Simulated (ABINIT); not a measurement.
# Band structure of SrZrO₃

SrZrO₃ (space group P4mm, No. 99), with a = 4.177 Å and c = 4.275 Å. The plot shows bands computed with LDA in ABINIT (a plane-wave cutoff of 980 eV). Dots are the computed points. Zero is the top of the valence band.

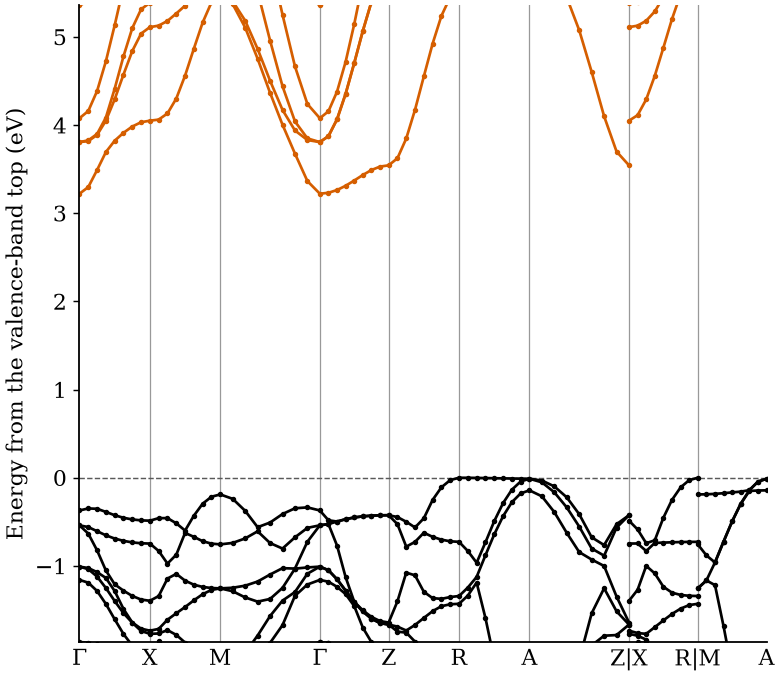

**Where on the path is the highest filled state?** At R.

**Where does the lowest empty state lie?** At Γ.

**Is the gap on this path direct, and how large is it?** Indirect, 3.22 eV; the smallest vertical gap is 3.59 eV.

Gaps from LDA tend to fall short of measured ones, often by a third or more. The structure is taken as given: this run doesn't tell whether it is the form that the compound takes at room conditions.

Measured cost of this study's runs, whether or not they are used above (ABINIT, LDA, SrZrO3, 5 atoms, cutoff 36 Ha), all on 8 MPI ranks of Arm Neoverse V2, shared host:

| run | k-mesh | wall time |
| --- | --- | --- |
| SCF | 6×6×6 | 34 s |
| bands | – | 29 s |

Each time is that of one step. Some steps read the files of earlier runs, which need not all be listed here.
